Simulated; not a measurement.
# Angle-resolved view of bilayer VO2F, part 5 of 5

How far below the vacuum do the levels of bilayer VO2F lie, and where along the normal do they sit?

DFT, LDA+U, plane-wave PAW, default files, scalar-relativistic (the session's first sound run).

So far, ionisation potential, upper face (eV): step 3 (relaxation) 8.87; step 4 (layer-resolved bands, DOS and potential) 8.87.

### Step 6. With PBEsol

This step: DFT, PBEsol+U, plane-wave PAW, default files, scalar-relativistic.

System of this step: VO2F. The cell holds 8 atoms: 2 F, 4 O and 2 V. Its edges and angles: a = 3.106 Å, b = 3.860 Å, c = 22.500 Å, α = 90.0°, β = 90.0°, γ = 90.0°. It derives from VO2F. How the cell was made: sheets cut from a layered crystal; 2 sheets. Regions: L1, 1 atom (1 F); L2, 2 atoms (1 V and 1 O); L3, 1 atom (1 O); mid, 1 atom (1 F); rest, 3 atoms (2 O and 1 V). Vacuum lies along c.

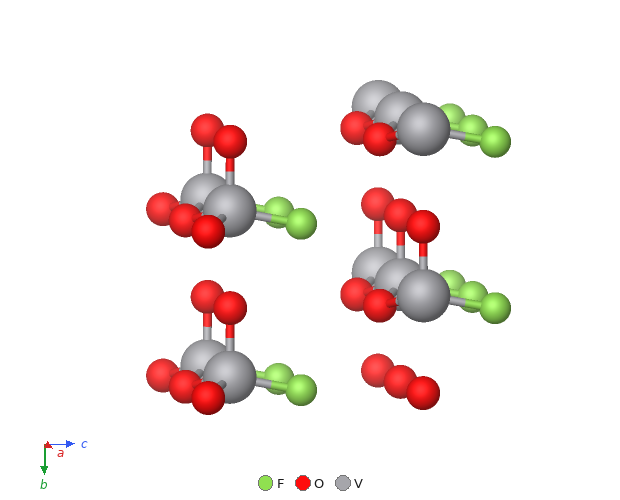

The cell of this step (fluorine green, oxygen red, vanadium grey). Bonds to atoms that aren't drawn are left out. 2×2×1 cells are drawn. Some periodic images of atoms are drawn too.

The run is repeated with PBEsol on the same cell, to see how much the levels hang on the functional.

input.yaml reads:

```yaml
crystal:
  lattice:
    - [3.1064490635, 0.0, 0.0]
    - [0.0, 3.8601842179, 0.0]
    - [0.0, 0.0, 22.4998047541]
  atoms:
    - { symbol: F, position: [0.0, 0.1605407719, 0.6487779765] }
    - { symbol: O, position: [0.0, 0.6645433246, 0.5737655316] }
    - { symbol: V, position: [0.0, 0.0786417487, 0.5742111887], spin: 2.0 }
    - { symbol: O, position: [0.5, 0.1703092092, 0.5403013555] }
    - { symbol: F, position: [0.5, 0.6712276407, 0.458318564] }
    - { symbol: O, position: [0.5, 0.1717880203, 0.3843936023] }
    - { symbol: V, position: [0.5, 0.5860666702, 0.3839325626], spin: 2.0 }
    - { symbol: O, position: [0.0, 0.6756576433, 0.3497164989] }
magnetization:
  spin_polarized: true
kpoints:
  mp_grid: { grid: [8, 8, 1] }
scf:
  occupations: { method: fermi_dirac, width: 0.02 }
  n_extra_bands: 8
hamiltonian:
  xc: pbesol
  pseudopotentials: { kind: paw }
  hubbard: [{ species: V, l: d, u_eff: 3.25 }]
output:
  forces: true
  write_potential: true
  volumetric_format: []
  eigenstates:
    kpoints:
      - [0.5, 0.0, 0.0]
      - [0.46428571, 0.0, 0.0]
      - [0.42857143, 0.0, 0.0]
      - [0.39285714, 0.0, 0.0]
      - [0.35714286, 0.0, 0.0]
      - [0.32142857, 0.0, 0.0]
      # [... 40 more points ...]
      - [0.5, 0.1, 0.0]
      - [0.5, 0.05, 0.0]
    e_range: [-8.0, 6.0]
    unfold:
      supercell_matrix: [[1, 0, 0], [0, 1, 0], [0, 0, 1]]
      layers:
        axis: 3
        edges: [0.171937, 0.417948, 0.567379, 0.567479, 0.826557]
efield:
  axis: 3
  dipole_correction: true
```

Run with:

```bash
dft run input.yaml --threads 4 --pin off --max-ram 8192MiB --backend cpu --events-out ev --progress --plain --runs-dir out
```

Numbers of over 12 decimals in the logs are rounded to 6 here.

The program printed:

```text
[...]
Crystal: 8 atoms, lattice volume = 269.806 Å³
Basis set: ecut = 420 eV, 5273 PW (Γ), exchange–correlation on 48×54×320 points (8 copies of the dense FFT grid, shifted against one another)
Bands: 40, of which v1, the nominal top of the filled ones, is band 32 counted from 1 (31 counted from 0)
Symmetry: 2 space group operations
k-points: 25 of 64 (time reversal used)
[...]
Starting moments: Σ|m| = 4 μB on 2 of 8 sites
[...]
SCF iter   1: F=—  HF=-9619.880037 eV  |F-HF|=—  |Δ(HF+E_count)|=         —  Δρ=1.02e-1 (↑1.02e-1 ↓6.16e-2)  dr2=5.38e1  dr2_m=5.35e0  M=0.000 μB ∫|m|=1.179 μB  β_m=0.30  ethr=3.10e-3  p=0.000 e·Å  D=3.09e-7 V/Å  ΔV_dip=-0.00 eV  dr2_dipole=7.36e-3  V_vac-E_F(+/−)=9.06/9.06 eV  ⟨swp⟩=6.8  Hψ=8127  notcnv=0
[...]
SCF iter  23: F=-9610.950879 eV  HF=-9610.950879 eV  |F-HF|=3.60e-10  |Δ(HF+E_count)|=  8.73e-11  Δρ=2.73e-7 (↑2.73e-7 ↓1.25e-7)  dr2=3.53e-10  dr2_m=3.54e-11  M=0.000 μB ∫|m|=0.000 μB  ethr=2.24e-12  p=-0.158 e·Å  D=-1.06e-1 V/Å  ΔV_dip=2.38 eV  dr2_dipole=1.41e-11  V_vac-E_F(+/−)=7.96/5.58 eV  ⟨swp⟩=4.9  Hψ=9550  notcnv=0
SCF 1 converged in 23 iterations: F = -9610.950879 eV  dr2 = 3.53e-10
[...]
SCF converged after 23 iterations
Magnetization: 0.0000 μB (32.0000 up, 32.0000 down)
Absolute magnetization: 0.0000 μB (∫|ρ↑−ρ↓|, with the PAW one-centre terms)
[...]
Per-site moments (μB) at R_I (Å): [(-6.049116865686777e-7, 0.704247), (-3.170799485440492e-6, 0.659393), (3.6216829461850942e-6, 0.659393), (-1.4652582926412502e-6, 0.728601), (1.938431599809299e-7, 0.703581), (2.2735489548258493e-6, 0.659681), (-2.557425872397284e-6, 0.659681), (8.919036766929372e-7, 0.729179)]
Free energy (F): -9610.950879 eV
[...]
Internal energy: -9610.950879 eV  (E = F + TS)
E sigma→0 (E₀):  -9610.950879 eV
Fermi energy:    -2.360911 eV
Dipole field:    D = -0.105661 V/Å  (p = -0.157545 e·Å, saw-weighted, corrected)
Work function:   Φ+ = 7.9618 eV   Φ− = 5.5844 eV
[...]
--- Forces (eV/Å), atoms counted from 1 ---
  atom   1  F      0.00000000     0.05343116     0.50351118
  atom   2  O      0.00000000    -0.22092622     0.04006319
  atom   3  V      0.00000000     0.07281641     0.01986284
  atom   4  O      0.00000000     0.09571442    -0.23352005
  atom   5  F      0.00000000     0.04662150     0.27623364
  atom   6  O      0.00000000    -0.22274149    -0.03459148
  atom   7  V      0.00000000     0.07527136    -0.17366476
  atom   8  O      0.00000000     0.09981281    -0.39789642
  max |Σ_I F_I| component: 1.88e-6 eV/Å
--- Band table (eV; the first three rows and the last of 50) ---
  k-point 0 ↑: bands = [... 28 lower, -5.0261, -4.6724, -4.3822, -3.8992, -1.5262, -0.9539, -0.4198, 0.1316, ... 4 higher]
  k-point 1 ↑: bands = [... 28 lower, -4.9851, -4.5902, -4.4177, -3.8580, -1.3906, -0.8686, -0.2850, 0.2165, ... 4 higher]
  k-point 2 ↑: bands = [... 28 lower, -4.8015, -4.5931, -4.4892, -3.6794, -1.0699, -0.6795, 0.0344, 0.4108, ... 4 higher]
  k-point 24 ↓: bands = [... 28 lower, -4.3666, -4.2391, -4.1475, -3.0505, -1.3432, -1.2698, -0.2315, -0.1903, ... 4 higher]
Occupation matrices written to <dir>
```

Wall time 71 s (4 threads of Arm Neoverse V1, shared host); peak memory 1.2 GiB.

This step gave:

```
free energy                                                         : -9610.9509 eV
Fermi energy                                                        : -2.361 eV
gap on the k-mesh                                                   : 1.218 eV
ionisation potential, upper face                                    : 8.581 eV
upper vacuum level less the lowest empty level (Kohn–Sham affinity) : 7.363 eV
ionisation potential, lower face                                    : 6.204 eV
```

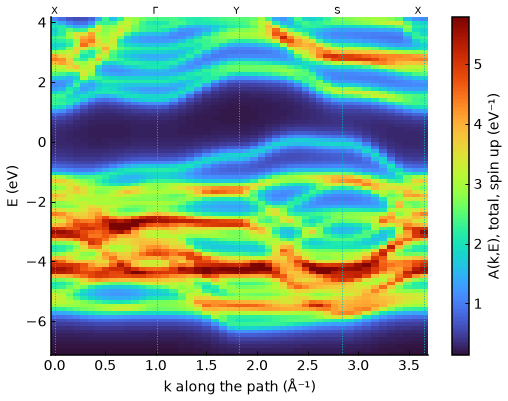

A(k,E), total, spin up over k along the path and E. Zero: valence-band maximum.

Peaks of A(k,E) at the labelled points: for each region the eleven nearest the zero at most, each over 6 % of that point's highest, and the highest may be left out; weight and spread sum the levels within three half widths or 0.3 eV, so near peaks share levels. Peaks of the spectral function, the first 40 of 111 rows:

| point | weight on | E (eV) | A (1/eV) | weight near the peak | rms spread of levels (eV) |
| --- | --- | --- | --- | --- | --- |
| X | total | -5.24 | 6.742 | 6 | 0.186 |
| X | total | -4.3 | 11.2 | 10 | 0.18 |
| X | total | -3.04 | 11.16 | 8 | 0.121 |
| X | total | -2.4 | 8.689 | 10 | 0.4 |
| X | total | -1.82 | 7.953 | 10 | 0.413 |
| X | total | -1.28 | 7.571 | 8 | 0.272 |
| X | total | 1.26 | 4.672 | 4 | 0.153 |
| X | total | 1.5 | 4.8 | 4 | 0.153 |
| X | total | 2.8 | 8.863 | 8 | 0.215 |
| X | total | 3.46 | 4.699 | 6 | 0.423 |
| X | total | 3.88 | 4.185 | 4 | 0.219 |
| X | top | -4.02 | 5.085 | 4.092 | 0.163 |
| X | top | -3.18 | 4.615 | 2.844 | 0.063 |
| X | top | -1.8 | 3.513 | 3.633 | 0.259 |
| X | top | -1.3 | 3.083 | 3.633 | 0.259 |
| X | top | 2.36 | 2.583 | 2.438 | 0.158 |
| X | top | 2.6 | 2.621 | 2.438 | 0.158 |
| X | top | 3.9 | 2.034 | 1.229 | 0.041 |
| X | middle | -5.28 | 3.96 | 3.304 | 0.163 |
| X | middle | -4.38 | 4.366 | 3.488 | 0.203 |
| X | middle | -3.08 | 2.717 | 1.705 | 0.093 |
| X | middle | -2.4 | 1.249 | 1.973 | 0.475 |
| X | middle | -1.82 | 3.528 | 4.307 | 0.282 |
| X | middle | -1.28 | 4.13 | 4.296 | 0.279 |
| X | middle | 1.52 | 0.644 | 0.389 | 0.148 |
| X | middle | 2.36 | 1.794 | 1.885 | 0.193 |
| X | middle | 2.62 | 1.965 | 1.885 | 0.193 |
| X | middle | 3.9 | 1.363 | 0.908 | 0.153 |
| Γ | total | -3.74 | 9.801 | 10 | 0.335 |
| Γ | total | -2.6 | 11.28 | 10 | 0.273 |
| Γ | total | -2.04 | 6.079 | 8 | 0.363 |
| Γ | total | -1.68 | 6.012 | 6 | 0.263 |
| Γ | total | -1.44 | 5.61 | 6 | 0.319 |
| Γ | total | -0.94 | 4.335 | 4 | 0.241 |
| Γ | total | 1.46 | 3.876 | 4 | 0.286 |
| Γ | total | 2.04 | 4.22 | 6 | 0.452 |
| Γ | total | 2.56 | 4.309 | 6 | 0.443 |
| Γ | total | 3.1 | 4.228 | 4 | 0.276 |
| Γ | total | 3.8 | 4.626 | 4 | 0.193 |
| Γ | top | -4.34 | 3.768 | 2.294 | 0.083 |

The planar mean, electrostatic potential oscillates, so the rows of the table below give means over windows of 1 Å about each position, cut where the curve ends. Its maxima inside the range that stand out by 2 % of the span (Å: eV): 9.7: 2.68, 11.1: 6.45, 13.9: 3.79, 17.6: 8.58. Its minima: 8.4: -10.6, 10.3: 0.996, 12.7: -9.63, 14.5: 2.17.

From the valence-band maximum. Table of planar mean, electrostatic potential by z; means over each step:

| z (Å) | planar mean, electrostatic potential (eV) |
| --- | --- |
| 0 | 7.11 |
| 1 | 6.40 |
| 2 | 6.20 |
| 3 | 6.20 |
| 4 | 6.20 |
| 5 | 6.20 |
| 6 | 6.17 |
| 7 | 4.66 |
| 8 | -6.18 |
| 9 | -6.35 |
| 10 | 1.67 |
| 11 | 5.05 |
| 12 | -1.57 |
| 13 | -7.89 |
| 14 | 2.27 |
| 15 | 5.13 |
| 16 | 8.50 |
| 17 | 8.58 |
| 18 | 8.58 |
| 19 | 8.58 |
| 20 | 8.58 |
| 21 | 8.57 |
| 22 | 7.98 |

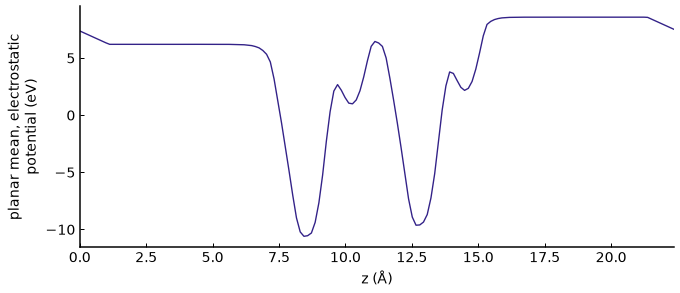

Planar mean, electrostatic potential against z.

Levels are drawn here with a half width of 0.2 eV, so heights of A(k,E) don't compare between steps with other widths.

The two runs compared:

| quantity | this run | base run | difference |
| --- | --- | --- | --- |
| ionisation potential, upper face (eV) | 8.5812 | 8.8748 | -0.294 |
| upper vacuum level less the lowest empty level (Kohn–Sham affinity) (eV) | 7.3627 | 7.7135 | -0.351 |
| gap on the k-mesh (eV) | 1.2185 | 1.1613 | 0.0572 |

One result that differs is the gap on the k-mesh, 1.22 eV against 1.16 eV.

No moment survives the cycle: this start ends non-magnetic.

### Step 7. Summary of results

```json
{
  "ionisation potential": "8.87 eV (upper face; lower face 6.50 eV)",
  "electron affinity (Kohn–Sham)": "7.71 eV (slab's lowest empty level against the upper vacuum)"
}
```

In words: The valence top of bilayer VO2F lies 8.87 eV (upper face; lower face 6.50 eV) below the vacuum and the lowest empty level 7.71 eV below the vacuum of the upper face. At 21.2 eV the valence spectrum has its highest listed peaks within 10.8 eV at 0.6 eV (O 2p), 1.5 eV (O 2p), 2.7 eV (O 2p), 4.3 eV (mixed, O 2p leading) and 5.5 eV (mixed, O 2p leading). At 1486.7 eV the valence spectrum has its highest listed peaks within 13 eV at 1.5 eV (mixed, O 2p leading), 2.0 eV (mixed, O 2p leading), 2.7 eV (mixed, F 2p leading), 4.3 eV (mixed, F 2p leading) and 5.5 eV (mixed, F 2p leading), and the deeper O 2s line at 16.7 eV is higher still. The shell named is the one with most of the intensity, cross sections included, not always the one with most states there. With PBEsol, the ionisation potential moves from 8.87 to 8.58 eV. The structure comes from a computed Materials Project entry, not from a measurement. The affinity uses the Kohn–Sham gap, which is too small, so the true affinity is lower and the true ionisation potential usually higher.

[Logs are printed without paths, hosts, clocks, repeated set-up lines and the standing remarks that a program may print on its own settings, such as how far it seeks lower states.]

[Hosts, paths, dates, database ids (printed as entryN), source tags and the programs' standing remarks are cut or masked in the printed files.]

[Maps of the electrostatic potential energy from the program leave out the sawtooth potential of an applied field or a dipole correction, so their vacuum need not be flat; work functions include it.]
